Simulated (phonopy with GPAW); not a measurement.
# PdTe: zone-centre modes as displacements

PdTe in the hexagonal space group P6₃/mmc. Drawn are two of the zone-centre modes. The arrows give direction and relative size of each atom's displacement. Modes computed with LDA in GPAW and phonopy by finite displacements in a 1 × 1 × 1 supercell (12 × 12 × 8 k-points for the unit cell).

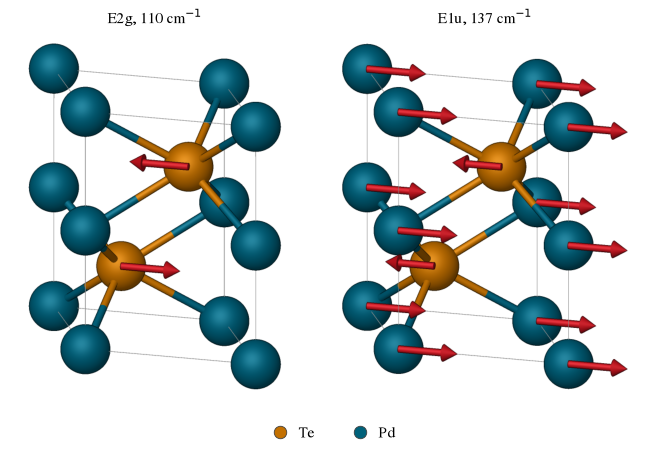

The E2g mode at 110 cm⁻¹ is twofold, so the motion can also point elsewhere; in it the Pd atoms stay at rest and the Te atoms move. The E1u mode at 137 cm⁻¹ is twofold, so the motion can also point elsewhere; in it Pd has 55 % of the kinetic energy.

Run time: 11 min on 4 MPI ranks of Intel Xeon at 2.70GHz, shared host (GPAW, forces on displaced supercells, LDA, TePd, 4 atoms, k-mesh 12×12×8, supercell 1×1×1).
